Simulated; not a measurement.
**SiH₃ (doublet): correlated methods under varied settings at scale of all distances = 1.720**

What do other methods and options give for SiH₃ (doublet) at this geometry, and how long do they take?

Program: an electronic-structure code, Gaussian basis. Level of theory: the settings change from run to run. These are calculated values, not measurements.

7 further runs of the same task are left out: 1 for a mislabelled method, 4 that didn't finish, 2 set aside as unsound or not needed.

## 1. What is computed

The geometry derives from a PBE0/def2-TZVP stationary point (not a proven minimum). All distances are scaled together.

4 atoms, charge 0, spin multiplicity 2.

Atoms are counted from 1 here; the program's logs count them from 0.

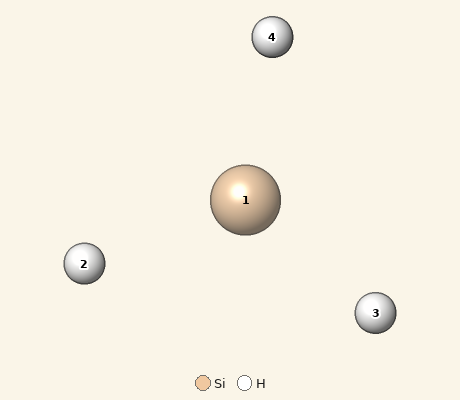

The structure; silicon light orange, hydrogen white; atoms are numbered from 1 in the order of the file.

## 2. HF/cc-pVDZ

in.yaml reads:

```yaml
crystal:
  periodic: [false, false, false]
  atoms:
    - {symbol: Si, position_ang: [0.000154, -0.000107, -0.075228]}
    - {symbol: H, position_ang: [2.434399, 0.025100, 0.703682]}
    - {symbol: H, position_ang: [-1.240220, 2.098431, 0.693209]}
    - {symbol: H, position_ang: [-1.198475, -2.120556, 0.699282]}
basis:
  gaussian: {orbitals: cc-pVDZ}
magnetization: {spin_polarized: true, initial_magnetization: 1}
hamiltonian: {xc: hf}
output: {orbitals: {seedname: orbitals}}
```

Started as:

```sh
> dft run in.yaml --threads 1 --pin off --events-out ev --progress --plain --max-ram 2393MiB
```

What it wrote:

```text
Functional definition: HF
  name "HF"
  cite "Fock, Z. Phys. 61, 126 (1930) doi:10.1007/BF01340294"
  parent pbe
  exchange = exact_x
  correlation = 0
317 factors; integrals over basis functions are off by at most 9.6e-4 eV
mean field evaluation 1: about -7897.9273 eV, gradient 8.8e0 eV
mean field evaluation 2: about -7897.9376 eV, gradient 8.8e0 eV
mean field evaluation 4: about -7899.7133 eV, gradient 3.4e0 eV
mean field evaluation 8: about -7901.4325 eV, gradient 2.5e-1 eV
mean field evaluation 16: about -7901.1692 eV, gradient 3.8e0 eV
mean field evaluation 32: about -7901.1445 eV, gradient 2.1e0 eV
mean field evaluation 64: about -7901.2665 eV, gradient 4.9e-1 eV
mean field evaluation 96: about -7901.0002 eV, gradient 6.4e-1 eV
mean field evaluation 128: about -7901.3681 eV, gradient 3.5e-1 eV
mean field evaluation 160: about -7898.0792 eV, gradient 8.1e0 eV
mean field evaluation 192: about -7901.0158 eV, gradient 3.0e-1 eV
mean field evaluation 224: about -7901.2074 eV, gradient 1.9e0 eV
mean field -7901.43435443 eV, -290.3723567408 hartree, gradient 1.5e-5 eV, S^2 2.110659; 6 other end points of the search recorded, 0 dependent functions left out
reference -7901.43435443 eV, -290.3723567408 hartree; 9, 8 occupied and 24, 25 virtual orbitals, 317 factors
Total energy: -7901.43435443 eV, -290.3723567408 hartree
```

It took 0.57 s on 1 thread of Arm Neoverse V2, shared host.

From the report: ⟨S²⟩ of the determinant 2.111 (pure doublet: 0.75). The determinant is far from a pure spin state, so its energy mixes those of several spin states (harmless only where they are near-degenerate, as at dissociation).

## 3. CASSCF(7,6)/6-31G

in.yaml: that of step 2 with these lines changed.

```diff
@@ -8,5 +8,7 @@
 basis:
-  gaussian: {orbitals: cc-pVDZ}
-magnetization: {spin_polarized: true, initial_magnetization: 1}
-hamiltonian: {xc: hf}
-output: {orbitals: {seedname: orbitals}}
+  gaussian: {orbitals: 6-31G}
+magnetization: {spin_polarized: false, initial_magnetization: 1}
+correlation: {active_space: {window: {electrons: 7, orbitals: 6}}}
+accuracy: high
+scf: {lower_state_search: light}
+output: {forces: true}
```

Launched as before.

What it wrote, shortened:

```text
Functional definition: HF
  name "HF"
  cite "Fock, Z. Phys. 61, 126 (1930) doi:10.1007/BF01340294"
  parent pbe
[...]
399 factors; integrals over basis functions are off by at most 2.9e-9 eV
[...]
mean field -7898.74003247 eV, -290.2733422349 hartree, gradient 2.8e-8 eV, S^2 0.750000; 14 other end points of the search recorded, 0 dependent functions left out
reference -7898.74003247 eV, -290.2733422349 hartree; 9, 8 occupied and 10, 11 virtual orbitals, 399 factors
state -7901.61767857 eV, -290.3790937785 hartree
[...]
Total energy: -7901.61767857 eV, -290.3790937785 hartree
Atom 0 at     0.000154    -0.000107    -0.075228 Å, force    -0.002368     0.001636     1.152728 eV/Å
Atom 1 at     2.434399     0.025100     0.703682 Å, force    -0.870099    -0.009165    -0.386014 eV/Å
Atom 2 at    -1.240220     2.098431     0.693209 Å, force     0.443696    -0.750453    -0.382271 eV/Å
Atom 3 at    -1.198475    -2.120556     0.699282 Å, force     0.428771     0.757982    -0.384443 eV/Å
Dipole moment:     0.000264    -0.000182    -0.128357 e Å
```

Run time: 1.7 s. Hardware: 1 thread of Arm Neoverse V2, shared host.

From the report: 300 determinants; active occupations 1.99, 1.72, 1.72, 1.00, 0.28, 0.28.

## 4. BCCD(T)/def2-SVPD

in.yaml: that of step 3 with these lines changed.

```diff
@@ -8,7 +8,5 @@
 basis:
-  gaussian: {orbitals: 6-31G}
+  gaussian: {orbitals: def2-SVPD}
 magnetization: {spin_polarized: false, initial_magnetization: 1}
-correlation: {active_space: {window: {electrons: 7, orbitals: 6}}}
-accuracy: high
-scf: {lower_state_search: light}
-output: {forces: true}
+hamiltonian: {xc: {name: B3LYP}}
+correlation: {method: bccd_t, electrons: valence}
```

Same command.

What it wrote, shortened:

```text
Functional definition: B3LYP
  name "B3LYP"
  cite "Stephens, Devlin, Chabalowski & Frisch, J. Phys. Chem. 98, 11623 (1994) doi:10.1021/j100096a001"
  cite "Becke, Phys. Rev. A 38, 3098 (1988) doi:10.1103/PhysRevA.38.3098"
  cite "Lee, Yang & Parr, Phys. Rev. B 37, 785 (1988) doi:10.1103/PhysRevB.37.785"
  cite "Vosko, Wilk & Nusair, Can. J. Phys. 58, 1200 (1980) doi:10.1139/p80-159"
[...]
467 factors; integrals over basis functions are off by at most 3.3e-4 eV
[...]
mean field -7915.33298538 eV, -290.8831220075 hartree, gradient 2.8e-6 eV, S^2 0.750000; 3 other end points of the search recorded, 0 dependent functions left out
[...]
unrestricted determinant -7898.84801202 eV, -290.2773104102 hartree, S^2 2.1124
5 core orbitals not correlated: weight in the atoms' cores, before any rotation towards them, 1.000 or more for the frozen orbitals, at most 0.000 for the correlated occupied ones
reference -7895.92862761 eV, -290.1700250120 hartree; 4, 3 occupied and 39, 40 virtual orbitals, 467 factors
second order -4.04483696 eV of doubles, -0.49566781 eV of singles
cycle   1  -5.22350558 eV  change   -6.8e-1 eV  update   1.5e-1
[...]
cycle  18  -5.87482790 eV  change   -3.2e-7 eV  update   6.3e-6
perturbative correction -0.29221783 eV, -0.0107388073 hartree
WARN: the results are in doubt because among natural orbitals full CI differs from the method by -0.119 eV
Total energy: -7902.09567334 eV, -290.3966597625 hartree
In doubt: among natural orbitals full CI differs from the method by -0.119 eV
```

Run time: 3 s. Hardware: 1 thread of Arm Neoverse V2, shared host.

From the report: correlation -6.1670 eV; largest double amplitude 0.13. The program marks this result as in doubt; its last lines say why.

## 5. MRCISD+Q(1,6)/6-31G

in.yaml: that of step 4 with these lines changed.

```diff
@@ -8,5 +8,4 @@
 basis:
-  gaussian: {orbitals: def2-SVPD}
+  gaussian: {orbitals: 6-31G}
 magnetization: {spin_polarized: false, initial_magnetization: 1}
-hamiltonian: {xc: {name: B3LYP}}
-correlation: {method: bccd_t, electrons: valence}
+correlation: {method: fic_mrcisd_q, electrons: outside_noble_gas, active_space: {window: {electrons: 1, orbitals: 6}}}
```

The command is unchanged.

What it wrote, shortened:

```text
Functional definition: HF
  name "HF"
  cite "Fock, Z. Phys. 61, 126 (1930) doi:10.1007/BF01340294"
  parent pbe
[...]
236 factors; integrals over basis functions are off by at most 1.2e-4 eV
[...]
mean field -7898.73994439 eV, -290.2733389981 hartree, gradient 2.6e-6 eV, S^2 0.750000; 14 other end points of the search recorded, 0 dependent functions left out
reference -7898.73994439 eV, -290.2733389981 hartree; 9, 8 occupied and 10, 11 virtual orbitals, 236 factors
state -7898.73994439 eV, -290.2733389981 hartree
contracted CI cycle   1: correlation 0.00000000 eV, 0.0000000000 hartree, residual 8.04e0 eV
contracted CI cycle   2: correlation -2.67338624 eV, -0.0982451323 hartree, residual 3.29e0 eV
contracted CI cycle   3: correlation -3.11022654 eV, -0.1142987172 hartree, residual 1.26e0 eV
contracted CI cycle   4: correlation -3.16173451 eV, -0.1161916002 hartree, residual 5.37e-1 eV
[...]
contracted CI cycle   8: correlation -3.17527882 eV, -0.1166893443 hartree, residual 4.27e-2 eV
contracted CI cycle   9: correlation -3.17534862 eV, -0.1166919095 hartree, residual 2.12e-2 eV
contracted CI cycle  10: correlation -3.17536229 eV, -0.1166924117 hartree, residual 8.08e-3 eV
contracted CI cycle  11: correlation -3.17536431 eV, -0.1166924862 hartree, residual 3.29e-3 eV
contracted CI cycle  12: correlation -3.17536466 eV, -0.1166924990 hartree, residual 1.30e-3 eV
contracted CI cycle  13: correlation -3.17536473 eV, -0.1166925015 hartree, residual 5.84e-4 eV
contracted CI cycle  14: correlation -3.17536475 eV, -0.1166925021 hartree, residual 4.04e-4 eV
contracted CI cycle  15: correlation -3.17536475 eV, -0.1166925024 hartree, residual 2.48e-4 eV
contracted CI cycle  16: correlation -3.17536476 eV, -0.1166925025 hartree, residual 9.47e-5 eV
state -7898.73994439 eV, -290.2733389981 hartree; corrected -7902.73112890 eV, -290.4200123234 hartree
WARN: 5 active orbitals are nearly empty or full. The corrections depend on them more than the energy does, and are more stable in an active space without them
Total energy: -7902.73112890 eV, -290.4200123234 hartree
```

Wall time 1.7 s (1 thread of Arm Neoverse V2, shared host).

From the report: 5 determinants; active occupations 1.00, 0.00, 0.00, 0.00, 0.00, 0.00. The report marks this result as in doubt.

## 6. BCCD on ROHF/6-31G

in.yaml: that of step 5 with these lines changed.

```diff
@@ -10,2 +10,3 @@
 magnetization: {spin_polarized: false, initial_magnetization: 1}
-correlation: {method: fic_mrcisd_q, electrons: outside_noble_gas, active_space: {window: {electrons: 1, orbitals: 6}}}
+correlation: {method: bccd, electrons: outside_noble_gas}
+output: {forces: true}
```

Same command.

What it wrote, shortened:

```text
Functional definition: HF
  name "HF"
  cite "Fock, Z. Phys. 61, 126 (1930) doi:10.1007/BF01340294"
  parent pbe
[...]
236 factors; integrals over basis functions are off by at most 1.2e-4 eV
[...]
mean field -7898.73994439 eV, -290.2733389981 hartree, gradient 2.6e-6 eV, S^2 0.750000; 15 other end points of the search recorded, 0 dependent functions left out
[...]
determinant -7898.73994439 eV, -290.2733389981 hartree, with singles and doubles -7902.39604964 eV, -290.4076983878 hartree
determinant -7897.95424602 eV, -290.2444651157 hartree, with singles and doubles -7902.42833608 eV, -290.4088848925 hartree
determinant -7897.93286842 eV, -290.2436795034 hartree, with singles and doubles -7902.41594360 eV, -290.4084294773 hartree
determinant -7896.75594320 eV, -290.2004282991 hartree, with singles and doubles -7901.70598765 eV, -290.3823390776 hartree
[...]
reference -7897.93286842 eV, -290.2436795034 hartree; 4, 3 occupied and 10, 11 virtual orbitals, 236 factors
second order -2.54696431 eV of doubles, -0.19416516 eV of singles
cycle   1  -4.51769352 eV  change   -3.5e-2 eV  update   3.8e-2
[...]
cycle  19  -4.54203470 eV  change   -3.4e-7 eV  update   6.0e-7
WARN: the results are in doubt because among natural orbitals full CI differs from the method by -0.215 eV
[...]
Total energy: -7902.47490313 eV, -290.4105962000 hartree
Atom 0 at     0.000154    -0.000107    -0.075228 Å, force    -0.002390     0.001650     1.161929 eV/Å
Atom 1 at     2.434399     0.025100     0.703682 Å, force    -1.208242    -0.012516    -0.389768 eV/Å
Atom 2 at    -1.240220     2.098431     0.693209 Å, force     0.615677    -1.041636    -0.384573 eV/Å
Atom 3 at    -1.198475    -2.120556     0.699282 Å, force     0.594956     1.052502    -0.387588 eV/Å
Dipole moment:     0.000313    -0.000215    -0.151490 e Å
In doubt: among natural orbitals full CI differs from the method by -0.215 eV
```

Run time: 1.1 s. Hardware: 1 thread of Arm Neoverse V2, shared host.

From the report: correlation -4.5420 eV; largest double amplitude 0.18. Mind the lines of doubt at the end of the log.

## 7. BCCD on UHF/6-31++G**

in.yaml: that of step 6 with these lines changed.

```diff
@@ -8,5 +8,4 @@
 basis:
-  gaussian: {orbitals: 6-31G}
-magnetization: {spin_polarized: false, initial_magnetization: 1}
-correlation: {method: bccd, electrons: outside_noble_gas}
-output: {forces: true}
+  gaussian: {orbitals: "6-31++G**", point_charges: [{charge: -1.00, position_ang: [5.958, -0.072, 0.909]}]}
+magnetization: {spin_polarized: true, initial_magnetization: 1}
+correlation: {method: bccd, electrons: all}
```

Same command.

What it wrote, shortened:

```text
Functional definition: HF
  name "HF"
  cite "Fock, Z. Phys. 61, 126 (1930) doi:10.1007/BF01340294"
  parent pbe
[...]
354 factors; integrals over basis functions are off by at most 4.4e-4 eV
[...]
mean field -7900.93205657 eV, -290.3538976348 hartree, gradient 7.1e-6 eV, S^2 2.097739; 22 other end points of the search recorded, 0 dependent functions left out
determinant -7900.93205657 eV, -290.3538976348 hartree, with singles and doubles -7903.79966704 eV, -290.4592803760 hartree
determinant -7900.92581936 eV, -290.3536684217 hartree, with singles and doubles -7903.61273776 eV, -290.4524108514 hartree
determinant -7900.67113020 eV, -290.3443087675 hartree, with singles and doubles -7903.70072384 eV, -290.4556442805 hartree
determinant -7900.66904347 eV, -290.3442320819 hartree, with singles and doubles -7903.69930591 eV, -290.4555921724 hartree
[...]
determinant -7900.92581936 eV, -290.3536684217 hartree, with singles and doubles -7903.74282621 eV, -290.4571915139 hartree
determinant -7900.67113020 eV, -290.3443087675 hartree, with singles and doubles -7903.87892806 eV, -290.4621931645 hartree
determinant -7900.66904347 eV, -290.3442320819 hartree, with singles and doubles -7903.87795062 eV, -290.4621572446 hartree
determinant -7900.63158433 eV, -290.3428554836 hartree, with singles and doubles -7903.75587031 eV, -290.4576708757 hartree
reference -7900.93205657 eV, -290.3538976348 hartree; 9, 8 occupied and 32, 33 virtual orbitals, 354 factors
second order -1.74659390 eV of doubles, -0.00000000 eV of singles
cycle   1  -3.15208674 eV  change   -1.9e-1 eV  update   7.7e-2
[...]
cycle  33  -2.94777441 eV  change    2.1e-6 eV  update   3.4e-6
WARN: the results are in doubt because among natural orbitals full CI differs from the method by -0.142 eV
Total energy: -7903.87983098 eV, -290.4622263465 hartree
In doubt: among natural orbitals full CI differs from the method by -0.142 eV
```

Wall time 19 s (1 thread of Arm Neoverse V2, shared host).

From the report: ⟨S²⟩ of the determinant 2.098 (pure doublet: 0.75); correlation -2.9478 eV; largest double amplitude 0.12. The determinant is far from a pure spin state, so its energy mixes those of several spin states (harmless only where they are near-degenerate, as at dissociation). Mind the lines of doubt at the end of the log.

## 8. The runs in one table

Where basis and cores are those of an earlier FCI/6-31G run (-7902.7606 eV), and the state is the same kind, the miss against it is given. † marks a result that the program doubts.

```csv
level,correlated,functions,energy (eV),from FCI (meV),time
HF/cc-pVDZ,,33,-7901.4344,,0.57 s
"CASSCF(7,6)/6-31G",,19,-7901.6177,1142.9,1.7 s
BCCD(T)/def2-SVPD (on B3LYP orbitals) †,valence,48,-7902.0957,,3 s
"MRCISD+Q(1,6)/6-31G †",outside noble gas,19,-7902.7311,29.4,1.7 s
BCCD on ROHF/6-31G †,outside noble gas,19,-7902.4749,285.7,1.1 s
BCCD on UHF/6-31++G** (beside a point charge) †,all,41,-7903.8798,,19 s
```

## 9. Results

| quantity | value |
| --- | --- |
| runs | 6 |
| quickest | HF/cc-pVDZ, 0.57 s |
| slowest | BCCD on UHF/6-31++G** (beside a point charge) †, 19 s |

**Reading.** Total energies in different bases, with other cores or another treatment of relativity can't be set against each other. BCCD on UHF/6-31++G** (beside a point charge) † took 33 times as long as HF/cc-pVDZ; the jobs differ in more than the method. Among the correlated runs with a miss given, it spans +29 to +286 meV. Hartree-Fock, CASSCF and CASCI lack dynamic correlation by design.
